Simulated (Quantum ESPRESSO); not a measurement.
# Angle-resolved view of monolayer InCl, part 7 of 7

Wanted: the bands by layer, the work function or ionisation potential, and valence spectra of monolayer InCl.

Quantum ESPRESSO 7.5; DFT, PBEsol, plane waves, ultrasoft GBRV pseudopotentials, scalar-relativistic (the session's first sound run).

So far. Step 2 (The crystal that the slab is cut from): At this level the gap is 1.39 eV on the k-mesh of the self-consistent run, which can miss the band edges.

## (10) With spin–orbit coupling

Level of this step: DFT, PBEsol, plane waves, norm-conserving PseudoDojo pseudopotentials, with spin-orbit coupling (Quantum ESPRESSO).

The bands are solved at chosen points on the fixed potential.

bands.in

```
&control
  calculation = 'bands'
  prefix = 'pes'
  outdir = './tmp'
  pseudo_dir = './pp'
  verbosity = 'high'
/
&system
  ibrav = 0
  nat = 4
  ntyp = 2
  ecutwfc = 70.0
  ecutrho = 280.0
  occupations = 'smearing'
  nbnd = 56
  smearing = 'fd'
  degauss = 0.00147
  noncolin = .true.
  lspinorb = .true.
/
&electrons
  conv_thr = 4e-09
  mixing_beta = 0.3
  electron_maxstep = 120
  mixing_mode = 'local-TF'
  diago_full_acc = .true.
/
ATOMIC_SPECIES
In 114.8180 In.upf
Cl 35.4500 Cl.upf
CELL_PARAMETERS angstrom
 4.180565470 0.000000000 0.000000000
 0.000000000 4.111045920 0.000000000
 0.000000000 0.000000000 18.393075700
ATOMIC_POSITIONS crystal
In 0.760806440 0.000000000 0.597089190
Cl 0.255193560 0.500000000 0.555755080
Cl 0.755193560 0.000000000 0.444244920
In 0.260806440 0.500000000 0.402910810
K_POINTS crystal
61
 0.50000000 0.00000000 0.00000000 1
 0.46666667 0.00000000 0.00000000 1
 0.43333333 0.00000000 0.00000000 1
 0.40000000 0.00000000 0.00000000 1
 0.36666667 0.00000000 0.00000000 1
 0.33333333 0.00000000 0.00000000 1
 ! [... 53 more points ...]
 0.50000000 0.03333333 0.00000000 1
 0.50000000 0.00000000 0.00000000 1
```

Launch:

```console
> OMP_NUM_THREADS=1 mpirun -n 8 pw.x -nk 8 -in bands.in > bands.out
```

Output:

```text
[banner, memory and clock lines left out]
Program PWSCF v.7.5 starts

          URL

     Atomic positions and unit cell read from directory:
     ./tmp/pes.save/

     Message from routine setup:
     using ibrav=0 with symmetry is DISCOURAGED, use correct ibrav instead

     G-vector sticks info

     bravais-lattice index     =            0
     lattice parameter (alat)  =       7.9001  a.u.
     unit-cell volume          =    2133.2331 (a.u.)^3
     number of atoms/cell      =            4
     number of atomic types    =            2
     number of electrons       =        40.00
     number of Kohn-Sham states=           56
     kinetic-energy cutoff     =      70.0000  Ry
     charge density cutoff     =     280.0000  Ry
     Exchange-correlation= PBESOL
                           (   1   4  10   8   0   0   0)
     Non magnetic calculation with spin-orbit

     celldm(1)=   7.900124  celldm(2)=   0.000000  celldm(3)=   0.000000
     celldm(4)=   0.000000  celldm(5)=   0.000000  celldm(6)=   0.000000

     crystal axes: (cart. coord. in units of alat)
               a(1) = (   1.000000   0.000000   0.000000 )
               a(2) = (   0.000000   0.983371   0.000000 )
               a(3) = (   0.000000   0.000000   4.399662 )

     reciprocal axes: (cart. coord. in units 2 pi/alat)
               b(1) = (  1.000000  0.000000  0.000000 )
               b(2) = (  0.000000  1.016910  0.000000 )
               b(3) = (  0.000000  0.000000  0.227290 )

     PseudoPot. # 1 for In read from file:
     ./pp/In.upf
     Pseudo is Norm-conserving + core correction, Zval = 13.0
     Generated using ONCVPSP code by D. R. Hamann
     Using radial grid of 1986 points, 10 beta functions with:
                l(1) =   0
                l(2) =   0
                l(3) =   1
                l(4) =   1
                l(5) =   1
                l(6) =   1
                l(7) =   2
                l(8) =   2
                l(9) =   2
               l(10) =   2

     PseudoPot. # 2 for Cl read from file:
     ./pp/Cl.upf
     Pseudo is Norm-conserving + core correction, Zval =  7.0
     Generated using ONCVPSP code by D. R. Hamann
     Using radial grid of 1028 points, 10 beta functions with:
                l(1) =   0
                l(2) =   0
                l(3) =   1
                l(4) =   1
                l(5) =   1
                l(6) =   1
                l(7) =   2
                l(8) =   2
                l(9) =   2
               l(10) =   2

     atomic species   valence    mass     pseudopotential
     In               13.00   114.81800     In( 1.00)
     Cl                7.00    35.45000     Cl( 1.00)

      4 Sym. Ops. (no inversion) found ( 2 have fractional translation)

                                    s                        frac. trans.

      isym =  1     identity

 cryst.   s( 1) = (     1          0          0      )
                  (     0          1          0      )
                  (     0          0          1      )

 cart.    s( 1) = (  1.0000000  0.0000000  0.0000000 )
                  (  0.0000000  1.0000000  0.0000000 )
                  (  0.0000000  0.0000000  1.0000000 )

      isym =  2     180 deg rotation - cart. axis [1,0,0]

 cryst.   s( 2) = (     1          0          0      )    f =(  0.5000000 )
                  (     0         -1          0      )       (  0.5000000 )
                  (     0          0         -1      )       (  0.0000000 )

 cart.    s( 2) = (  1.0000000  0.0000000  0.0000000 )    f =(  0.5000000 )
                  (  0.0000000 -1.0000000  0.0000000 )       (  0.4916854 )
                  (  0.0000000  0.0000000 -1.0000000 )       (  0.0000000 )

      isym =  3     inv. 180 deg rotation - cart. axis [0,0,1]

 cryst.   s( 3) = (     1          0          0      )    f =(  0.5000000 )
                  (     0          1          0      )       ( -0.5000000 )
                  (     0          0         -1      )       (  0.0000000 )

 cart.    s( 3) = (  1.0000000  0.0000000  0.0000000 )    f =(  0.5000000 )
                  (  0.0000000  1.0000000  0.0000000 )       ( -0.4916854 )
                  (  0.0000000  0.0000000 -1.0000000 )       (  0.0000000 )

      isym =  4     inv. 180 deg rotation - cart. axis [0,1,0]

 cryst.   s( 4) = (     1          0          0      )
                  (     0         -1          0      )
                  (     0          0          1      )

 cart.    s( 4) = (  1.0000000  0.0000000  0.0000000 )
                  (  0.0000000 -1.0000000  0.0000000 )
                  (  0.0000000  0.0000000  1.0000000 )

   Cartesian axes

     site n.     atom                  positions (alat units)
         1        In     tau(   1) = (   0.7608064   0.0000000   2.6269907  )
         2        Cl     tau(   2) = (   0.2551936   0.4916854   2.4451346  )
         3        Cl     tau(   3) = (   0.7551936   0.0000000   1.9545276  )
         4        In     tau(   4) = (   0.2608064   0.4916854   1.7726714  )

   Crystallographic axes

     site n.     atom                  positions (cryst. coord.)
         1        In     tau(   1) = (  0.7608064  0.0000000  0.5970892  )
         2        Cl     tau(   2) = (  0.2551936  0.5000000  0.5557551  )
         3        Cl     tau(   3) = (  0.7551936  0.0000000  0.4442449  )
         4        In     tau(   4) = (  0.2608064  0.5000000  0.4029108  )

     number of k points=    61  Fermi-Dirac smearing, width (Ry)=  0.0015
                       cart. coord. in units 2pi/alat
        k(    1) = (   0.5000000   0.0000000   0.0000000), wk =   0.0163934
        k(    2) = (   0.4666667   0.0000000   0.0000000), wk =   0.0163934
        k(    3) = (   0.4333333   0.0000000   0.0000000), wk =   0.0163934
        k(    4) = (   0.4000000   0.0000000   0.0000000), wk =   0.0163934
        k(    5) = (   0.3666667   0.0000000   0.0000000), wk =   0.0163934
        k(    6) = (   0.3333333   0.0000000   0.0000000), wk =   0.0163934
        k(    7) = (   0.3000000   0.0000000   0.0000000), wk =   0.0163934
        k(    8) = (   0.2666667   0.0000000   0.0000000), wk =   0.0163934
        k(    9) = (   0.2333333   0.0000000   0.0000000), wk =   0.0163934
        k(   10) = (   0.2000000   0.0000000   0.0000000), wk =   0.0163934
        k(   11) = (   0.1666667   0.0000000   0.0000000), wk =   0.0163934
        k(   12) = (   0.1333333   0.0000000   0.0000000), wk =   0.0163934
        k(   13) = (   0.1000000   0.0000000   0.0000000), wk =   0.0163934
        k(   14) = (   0.0666667   0.0000000   0.0000000), wk =   0.0163934
        k(   15) = (   0.0333333   0.0000000   0.0000000), wk =   0.0163934
        k(   16) = (   0.0000000   0.0000000   0.0000000), wk =   0.0163934
[...]
cryst. coord.
[...]
k(   54) = (   0.5000000   0.2333333   0.0000000), wk =   0.0163934
        k(   55) = (   0.5000000   0.2000000   0.0000000), wk =   0.0163934
        k(   56) = (   0.5000000   0.1666667   0.0000000), wk =   0.0163934
        k(   57) = (   0.5000000   0.1333333   0.0000000), wk =   0.0163934
        k(   58) = (   0.5000000   0.1000000   0.0000000), wk =   0.0163934
        k(   59) = (   0.5000000   0.0666667   0.0000000), wk =   0.0163934
        k(   60) = (   0.5000000   0.0333333   0.0000000), wk =   0.0163934
        k(   61) = (   0.5000000   0.0000000   0.0000000), wk =   0.0163934

     Dense  grid:   168799 G-vectors     FFT dimensions: (  48,  48, 192)

     Dynamical RAM for                 wfc:      36.06 MB

     Dynamical RAM for     wfc (w. buffer):      36.06 MB

     Dynamical RAM for           str. fact:       5.15 MB

     Dynamical RAM for           local pot:       0.00 MB

     Dynamical RAM for          nlocal pot:      43.78 MB

     Dynamical RAM for                qrad:       7.04 MB

     Dynamical RAM for          rho,v,vnew:      71.41 MB

     Dynamical RAM for           G-vectors:      10.95 MB

     Dynamical RAM for          h,s,v(r/c):       0.57 MB

     Dynamical RAM for          <psi|beta>:       0.23 MB

     Dynamical RAM for                 psi:      72.11 MB

     Dynamical RAM for                hpsi:      72.11 MB

     Dynamical RAM for      wfcinit/wfcrot:      54.16 MB

     The potential is recalculated from file :
     ./tmp/pes.save/charge-density

     Starting wfcs are   52 randomized atomic wfcs +    4 random wfcs

     Band Structure Calculation
     Davidson diagonalization with overlap

     Computing kpt #:     1  of     8 on this pool

     Computing kpt #:     2  of     8 on this pool

     Computing kpt #:     3  of     8 on this pool

     Computing kpt #:     4  of     8 on this pool

     Computing kpt #:     5  of     8 on this pool

     Computing kpt #:     6  of     8 on this pool

     Computing kpt #:     7  of     8 on this pool

     Computing kpt #:     8  of     8 on this pool

     ethr =  1.00E-11,  avg # of iterations = 61.8

     End of band structure calculation

          k = 0.5000 0.0000 0.0000 ( 21082 PWs)   bands (ev):

   -16.0098 -16.0098 -16.0098 -16.0098 -15.0344 -15.0344 -15.0344 -15.0344
   -14.9746 -14.9746 -14.9746 -14.9746 -14.1862 -14.1862 -14.1862 -14.1862
   -14.1601 -14.1601 -14.1601 -14.1601 -14.1176 -14.1176 -14.1176 -14.1176
    -6.7152  -6.7152  -6.7152  -6.7152  -4.0340  -4.0340  -4.0340  -4.0340
    -3.8078  -3.8078  -3.8078  -3.8078  -1.5967  -1.5967  -1.5967  -1.5967
     1.2406   1.2406   1.2406   1.2406   3.1965   3.1965   3.1965   3.1965
     3.6863   3.6863   3.6863   3.6863   4.9601   4.9601   4.9601   4.9601

          k = 0.4667 0.0000 0.0000 ( 21101 PWs)   bands (ev):

   -16.0335 -16.0335 -15.9890 -15.9890 -15.0348 -15.0348 -15.0340 -15.0340
   -14.9827 -14.9827 -14.9661 -14.9661 -14.1870 -14.1870 -14.1855 -14.1855
   -14.1610 -14.1610 -14.1593 -14.1593 -14.1249 -14.1249 -14.1099 -14.1099
    -6.7559  -6.7559  -6.6539  -6.6539  -4.0889  -4.0889  -3.9927  -3.9927
    -3.8636  -3.8636  -3.7585  -3.7585  -1.6412  -1.6412  -1.5725  -1.5725
     1.1613   1.1613   1.3727   1.3727   3.0540   3.0540   3.2964   3.2964
     3.6282   3.6282   3.7664   3.7664   4.8990   4.8990   5.0482   5.0482

          k = 0.4333 0.0000 0.0000 ( 21099 PWs)   bands (ev):

   -16.0598 -16.0598 -15.9714 -15.9714 -15.0352 -15.0352 -15.0335 -15.0335
   -14.9905 -14.9905 -14.9577 -14.9577 -14.1877 -14.1877 -14.1849 -14.1849
[...]
k = 0.4000 0.0000 0.0000 ( 21135 PWs)   bands (ev):

[...]
k = 0.3667 0.0000 0.0000 ( 21131 PWs)   bands (ev):

[...]
k = 0.3333 0.0000 0.0000 ( 21067 PWs)   bands (ev):

[...]
k = 0.3000 0.0000 0.0000 ( 21087 PWs)   bands (ev):

[...]
k = 0.2667 0.0000 0.0000 ( 21083 PWs)   bands (ev):

[...]
k = 0.2333 0.0000 0.0000 ( 21077 PWs)   bands (ev):

[...]
k = 0.2000 0.0000 0.0000 ( 21083 PWs)   bands (ev):

[...]
k = 0.1667 0.0000 0.0000 ( 21149 PWs)   bands (ev):

[...]
k = 0.1333 0.0000 0.0000 ( 21153 PWs)   bands (ev):

[...]
k = 0.1000 0.0000 0.0000 ( 21151 PWs)   bands (ev):

[...]
k = 0.0667 0.0000 0.0000 ( 21163 PWs)   bands (ev):

[...]
k = 0.0333 0.0000 0.0000 ( 21153 PWs)   bands (ev):

[...]
k = 0.0000 0.0000 0.0000 ( 21165 PWs)   bands (ev):

[...]
k = 0.5000 0.2373 0.0000 ( 21046 PWs)   bands (ev):

[...]
k = 0.5000 0.2034 0.0000 ( 21062 PWs)   bands (ev):

[...]
k = 0.5000 0.1695 0.0000 ( 21068 PWs)   bands (ev):

[...]
k = 0.5000 0.1356 0.0000 ( 21066 PWs)   bands (ev):

[...]
k = 0.5000 0.1017 0.0000 ( 21058 PWs)   bands (ev):

[...]
k = 0.5000 0.0678 0.0000 ( 21084 PWs)   bands (ev):

[...]
k = 0.5000 0.0339 0.0000 ( 21094 PWs)   bands (ev):

[...]
3.6543   3.6543   3.7975   3.7975   4.9725   4.9725   4.9735   4.9735

          k = 0.5000 0.0000 0.0000 ( 21082 PWs)   bands (ev):

   -16.0098 -16.0098 -16.0098 -16.0098 -15.0344 -15.0344 -15.0344 -15.0344
   -14.9746 -14.9746 -14.9746 -14.9746 -14.1862 -14.1862 -14.1862 -14.1862
   -14.1601 -14.1601 -14.1601 -14.1601 -14.1176 -14.1176 -14.1176 -14.1176
    -6.7152  -6.7152  -6.7152  -6.7152  -4.0340  -4.0340  -4.0340  -4.0340
    -3.8078  -3.8078  -3.8078  -3.8078  -1.5967  -1.5967  -1.5967  -1.5967
     1.2406   1.2406   1.2406   1.2406   3.1965   3.1965   3.1965   3.1965
     3.6863   3.6863   3.6863   3.6863   4.9601   4.9601   4.9601   4.9601

     XML data file, pseudopotentials, collected wavefunctions

                                        0.00s GPU  (     444 calls)
```

Elapsed: 6.6 min, on 8 MPI ranks of Arm Neoverse V2, shared host.

This step gave:

* gap on the path: 2.603 eV
* least direct gap on the path: 2.612 eV
* valence top on path: 0.0203 eV

The electronic bands at the labelled points (eV, zero at the valence-band maximum; v1 is the highest filled band, c1 the lowest empty one):

```csv
point,v4,v3,v2,v1,c1,c2,c3,c4
X,-0.01,-0.01,-0.01,-0.01,2.82,2.82,2.82,2.82
Γ,-2.08,-2.08,-0.18,-0.18,2.86,2.86,3.72,3.72
Y,0.00,0.00,0.00,0.00,2.71,2.71,2.71,2.71
S,-1.00,-1.00,-1.00,-1.00,4.24,4.24,4.24,4.24
X,-0.01,-0.01,-0.01,-0.01,2.82,2.82,2.82,2.82
```

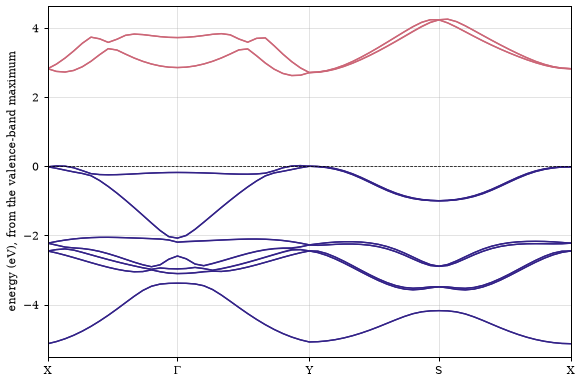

Electronic bands along the path; lines of filled and empty bands in two colours.

On this path the gap is nearly direct (within 0.01 eV), 2.60 eV, with the valence top between Γ and Y and the conduction bottom between Γ and Y.

## (11) Outcome

* ionisation potential: 5.20 eV
* electron affinity (Kohn–Sham): 2.58 eV

**Reading.** The valence top of monolayer InCl lies 5.20 eV below the vacuum and the lowest empty level 2.58 eV without spin–orbit coupling (5.20 and 2.60 eV with it). The gap on the path is direct at a point between Γ and Y; with spin–orbit coupling it is nearly direct (the least direct gap, at a point between Γ and Y, is within 0.03 eV), 2.60 eV. The scalar-relativistic gap is 1.34 eV wider than in the crystal as given, the usual direction, since the bands that disperse along the stacking narrow in few sheets; relaxation of the sheet may add to it. At 21.2 eV the valence spectrum has its highest listed peaks within 10.8 eV at 0.3 eV (Cl 3p), 2.4 eV (Cl 3p) and 4.6 eV (Cl 3p). At 1486.7 eV the valence spectrum has its highest listed peak within 13 eV at 12.9 eV (In 4d). The shell named is the one with most of the intensity, cross sections included, not always the one with most states there. In the main run, from 1486.7 eV towards hard X-rays the In 5s share grows by 17 points, as its cross section falls more slowly with photon energy than those of the shells it gains on. The structure comes from a computed Materials Project entry, not from a measurement. Where the k-mesh misses a band edge that the path finds, ionisation potential and affinity are moved to the path's edges (steps: bands potential and soc potential). Semilocal functionals put filled localised shells such as In 4d too near the top of the filled states. The affinity uses the Kohn–Sham gap, which is too small, so the true affinity is lower and the true ionisation potential usually higher.

[Logs are printed without paths, hosts, clocks, repeated set-up lines and the standing remarks that a program may print on its own settings, such as how far it seeks lower states.]

[Hosts, paths, dates, database ids (printed as entryN), source tags and the programs' standing remarks are cut or masked in the printed files.]

[Maps of the electrostatic potential energy from the unnamed code leave out the sawtooth potential of an applied field or a dipole correction, so their vacuum need not be flat; work functions include it.]
